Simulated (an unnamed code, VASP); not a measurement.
**NaZn35O36 (zincite): VASP beside the unnamed code**

One calculation is typed for both programs; each brings its own data sets and cutoff. How far apart do they land? The structure shown is the end of the VASP relaxation below.

Method: plane waves, with VASP 6.6.1 beside it; single point at PBEsol, in the unnamed code.

## 1. The structure

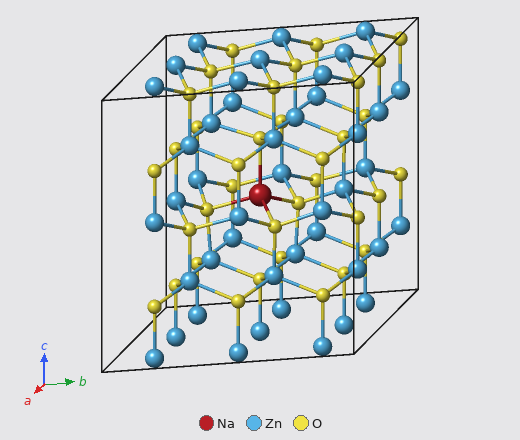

Start, viewed slightly off an axis; sodium red, zinc blue, oxygen yellow. Some periodic images of atoms are drawn too.

The cell holds 72 atoms: 1 Na, 35 Zn and 36 O. Its edges and angles: a = 9.720 Å, b = 9.720 Å, c = 10.441 Å, α = 90.0°, β = 90.0°, γ = 120.0°. It derives from ZnO (zincite). Nearest the centre at fractional (0.222, 0.111, 0.500): Na1 at 0.01 Å, O41 at 2.15 Å, O43 at 2.15 Å, O37 at 2.17 Å, O56 at 2.18 Å, Zn23 at 3.22 Å, Zn26 at 3.22 Å, Zn25 at 3.22 Å.

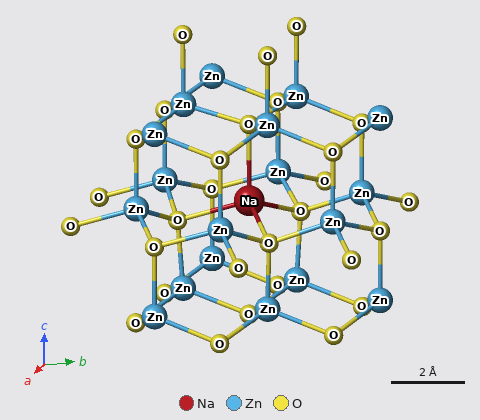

The atoms within 5 Å of the centre.

## 2. VASP: relaxation, PBEsol

This run makes the geometry at which the two programs are then compared.

Lines of VASP's logs that name or quote its potential files are left out.

Input file INCAR:

```
SYSTEM = NaZn35O36
PREC = Normal
ENCUT = 400
EDIFF = 1E-05
NELM = 120
ISMEAR = 0
SIGMA = 0.05
LREAL = Auto
ALGO = Fast
GGA = PS
ISPIN = 2
MAGMOM = 0.6 0 0 0 0 0 0 0 0 0 0 0 0 0 0 0 0 0 0 0 0 0 0 0 0 0 0 0 0 0 0 0 0 0 0 0 0 0 0 0 0.6 0 0.6 0 0 0 0 0 0 0 0 0 0 0 0 0.6 0 0 0 0 0 0 0 0 0 0 0 0 0 0 0 0
LORBIT = 11
LWAVE = True
LCHARG = .TRUE.
NCORE = 8
IBRION = 2
NSW = 50
ISIF = 2
EDIFFG = -0.03
POTIM = 0.4
MAXMIX = 40
ISYM = 0
```

Input file POSCAR:

```
NaZn35O36
1.0
    9.7202283813      0.0000000000      0.0000000000
   -4.8601141908      8.4179647089      0.0000000000
    0.0000000000      0.0000000000     10.4408681828
Na Zn O
1 35 36
Direct
    0.2223748700      0.1106403100      0.5016231300
    0.2222222200      0.1111111100      0.9997829900
    0.2279344300      0.4478196600      0.4977609300
    0.2222222200      0.4444444400      0.9997829900
    0.2146565000      0.7769980500      0.4962030800
    0.2222222200      0.7777777800      0.9997829900
    0.5586836500      0.1148264300      0.4994136700
    0.5555555600      0.1111111100      0.9997829900
    0.5585115000      0.4447794900      0.4976466700
    0.5555555600      0.4444444400      0.9997829900
    0.5555555600      0.7777777800      0.4997829900
    0.5555555600      0.7777777800      0.9997829900
    0.8866399900      0.1106491900      0.5020356000
    0.8888888900      0.1111111100      0.9997829900
    0.8888888900      0.4444444400      0.4997829900
    0.8888888900      0.4444444400      0.9997829900
    0.8967927500      0.7824645500      0.5008098600
    0.8888888900      0.7777777800      0.9997829900
    0.1078388500      0.2236303600      0.2510181300
    0.1111493600      0.2180022500      0.7478817000
    0.1111111100      0.5555555600      0.2497829900
    0.1111111100      0.5555555600      0.7497829900
    0.1183510100      0.8935944000      0.2516028100
    0.1044030300      0.8890743100      0.7517474400
    0.4464419700      0.2200201200      0.2550182200
    0.4391903600      0.2198646600      0.7524696900
    0.4444444400      0.5555555600      0.2497829900
    0.4444444400      0.5555555600      0.7497829900
    0.4444444400      0.8888888900      0.2497829900
    0.4444444400      0.8888888900      0.7497829900
    0.7777777800      0.2222222200      0.2497829900
    0.7777777800      0.2222222200      0.7497829900
    0.7777777800      0.5555555600      0.2497829900
    0.7777777800      0.5555555600      0.7497829900
    0.7777777800      0.8888888900      0.2497829900
    0.7777777800      0.8888888900      0.7497829900
    0.1048548700      0.2235991700      0.4380507700
    0.1111111100      0.2222222200      0.9397220100
    0.1111111100      0.5555555600      0.4397220100
    0.1111111100      0.5555555600      0.9397220100
    0.1150459500      0.8918970200      0.4399392200
    0.1111111100      0.8888888900      0.9397220100
    0.4405139100      0.2231433000      0.4380883900
    0.4444444400      0.2222222200      0.9397220100
    0.4444444400      0.5555555600      0.4397220100
    0.4444444400      0.5555555600      0.9397220100
    0.4444444400      0.8888888900      0.4397220100
    0.4444444400      0.8888888900      0.9397220100
    0.7777777800      0.2222222200      0.4397220100
    0.7777777800      0.2222222200      0.9397220100
    0.7777777800      0.5555555600      0.4397220100
    0.7777777800      0.5555555600      0.9397220100
    0.7777777800      0.8888888900      0.4397220100
    0.7777777800      0.8888888900      0.9397220100
    0.2201656300      0.1102695000      0.1949413400
    0.2222228700      0.1114198100      0.6854491700
    0.2222222200      0.4444444400      0.1897220100
    0.2222222200      0.4444444400      0.6897220100
    0.2222222200      0.7777777800      0.1897220100
    0.2222222200      0.7777777800      0.6897220100
    0.5555555600      0.1111111100      0.1897220100
    0.5555555600      0.1111111100      0.6897220100
    0.5555555600      0.4444444400      0.1897220100
    0.5555555600      0.4444444400      0.6897220100
    0.5555555600      0.7777777800      0.1897220100
    0.5555555600      0.7777777800      0.6897220100
    0.8888888900      0.1111111100      0.1897220100
    0.8888888900      0.1111111100      0.6897220100
    0.8888888900      0.4444444400      0.1897220100
    0.8888888900      0.4444444400      0.6897220100
    0.8888888900      0.7777777800      0.1897220100
    0.8888888900      0.7777777800      0.6897220100
```

Input file KPOINTS:

```
Automatic mesh
0
Gamma
2 2 1
0 0 0
```

The projector-augmented-wave data sets are Na, Zn and O (PBE family, release 64).

Launch:

```console
> mpirun -np 8 vasp_std
```

Numbers of over 12 decimals in the logs are rounded to 6 here.

Output:

```text
[banner, memory and clock lines left out]
running    8 mpi-ranks, on    1 nodes
[...]
|                                                                             |
|           W    W    AA    RRRRR   N    N  II  N    N   GGGG   !!!           |
|           W    W   A  A   R    R  NN   N  II  NN   N  G    G  !!!           |
|           W    W  A    A  R    R  N N  N  II  N N  N  G       !!!           |
|           W WW W  AAAAAA  RRRRR   N  N N  II  N  N N  G  GGG   !            |
|           WW  WW  A    A  R   R   N   NN  II  N   NN  G    G                |
|           W    W  A    A  R    R  N    N  II  N    N   GGGG   !!!           |
|                                                                             |
|     For optimal performance we recommend to set                             |
|       NCORE = 2 up to number-of-cores-per-socket                            |
|     NCORE specifies how many cores store one orbital (NPAR=cpu/NCORE).      |
|     This setting can greatly improve the performance of VASP for DFT.       |
[...]
RMM:  16    -0.347359074597E+03   -0.10369E-04   -0.10575E-04  5390   0.167E-02    0.134E-02
RMM:  17    -0.347359076560E+03   -0.19631E-05   -0.24667E-05  4108   0.912E-03
   1 F= -.34735908E+03 E0= -.34735339E+03  d E =-.347359E+03  mag=     0.0001
[... from here on, the cycles between the ionic steps are left out ...]
   6 F= -.34832621E+03 E0= -.34832130E+03  d E =-.211355E-01  mag=    -0.0000
   7 F= -.34833002E+03 E0= -.34832520E+03  d E =-.249389E-01  mag=     0.0000
   8 F= -.34833552E+03 E0= -.34833070E+03  d E =-.550216E-02  mag=    -0.0000
   9 F= -.34833667E+03 E0= -.34833185E+03  d E =-.665025E-02  mag=     0.0000
  10 F= -.34833990E+03 E0= -.34833509E+03  d E =-.323710E-02  mag=     0.0001
  11 F= -.34834064E+03 E0= -.34833584E+03  d E =-.397819E-02  mag=     0.0000
  12 F= -.34834071E+03 E0= -.34833590E+03  d E =-.404216E-02  mag=     0.0000
  13 F= -.34834253E+03 E0= -.34833778E+03  d E =-.181946E-02  mag=    -0.0001
  14 F= -.34834272E+03 E0= -.34833800E+03  d E =-.200734E-02  mag=    -0.0000
  15 F= -.34834424E+03 E0= -.34833949E+03  d E =-.151916E-02  mag=    -0.0000
 trial-energy change:   -0.001519  1 .order   -0.001123   -0.001644   -0.000602
 step:   2.3131(harm=  3.1503)  dis= 0.00450  next Energy=  -348.344285 (dE=-0.157E-02)
 reached required accuracy - stopping structural energy minimisation
 writing wavefunctions
```

From OUTCAR (step 2):

```text
  FREE ENERGIE OF THE ION-ELECTRON SYSTEM (eV)
  ---------------------------------------------------
  free  energy   TOTEN  =      -348.3442354080 eV

  energy  without entropy=     -348.3347403233  energy(sigma->0) =     -348.33948787

 reached required accuracy - stopping structural energy minimisation

 magnetization (x)
# of ion       s       p       d       tot
------------------------------------------
    1       -0.000  -0.000   0.000  -0.000
    2       -0.000  -0.000   0.000  -0.000
    3        0.000   0.000  -0.000   0.000
    4       -0.000  -0.000   0.000  -0.000
    5        0.000   0.000  -0.000   0.000
    6        0.000   0.000  -0.000   0.000
    7        0.000   0.000  -0.000   0.000
    8        0.000   0.000  -0.000   0.000
    9        0.000  -0.000  -0.000  -0.000
   10       -0.000  -0.000   0.000  -0.000
   11        0.000   0.000  -0.000   0.000
   12        0.000   0.000   0.000   0.000
   13        0.000   0.000  -0.000   0.000
[...]
--------------------------------------------------
tot          0.000  -0.000  -0.000  -0.000

[... 1 further part left out ...]
```

(Part 1 of 2 ends here.)

[Lines on the potential files, build, host, timing and source positions are cut from VASP's logs without a mark.]

[Logs are printed without paths, hosts, clocks, repeated set-up lines and the standing remarks that a program may print on its own settings, such as how far it seeks lower states.]

[Hosts, paths, dates, database ids (printed as entryN), source tags and the programs' standing remarks are cut or masked in the printed files.]
